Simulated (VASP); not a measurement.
# The band structure of BaS, by element

BaS (space group Fm3̄m, No. 225), a = 6.388 Å. An LDA calculation with spin–orbit coupling by VASP (a plane-wave cutoff of 350 eV and 6 × 6 × 6 k-points). The size of the dots shows how much of each state lies on each element, as shares of the weight projected on atoms.

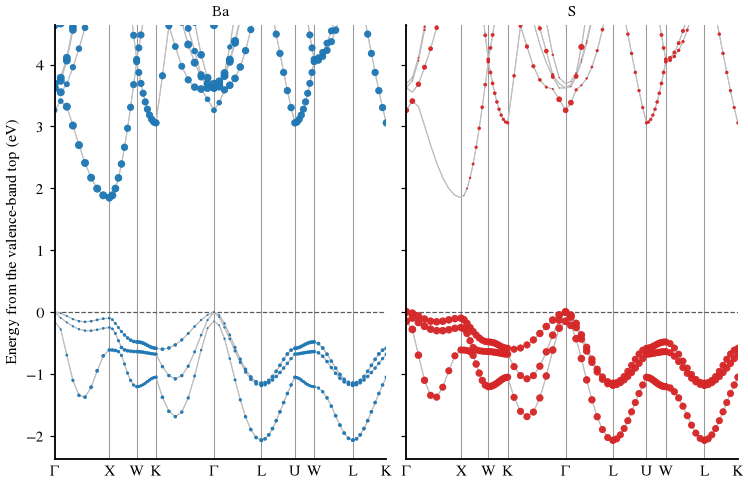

At the valence-band top, at Γ, 96 % of the weight lies on S and 4 % on Ba. At the conduction-band bottom, at X, nearly all of the weight lies on Ba. Along this path the valence-band top lies at Γ and the conduction-band bottom at X. The gap between them is 1.85 eV and indirect; the smallest vertical gap is 1.95 eV, at X. LDA as a rule gives too small a gap, so the measured one is probably larger.

Run time: 38 s on 4 MPI ranks of Intel Xeon Platinum 8259CL at 2.50GHz (Skylake/Cascade Lake), shared host (VASP, SCF and bands, LDA, spin-orbit, BaS, 2 atoms, k-mesh 6×6×6, cutoff 350 eV).
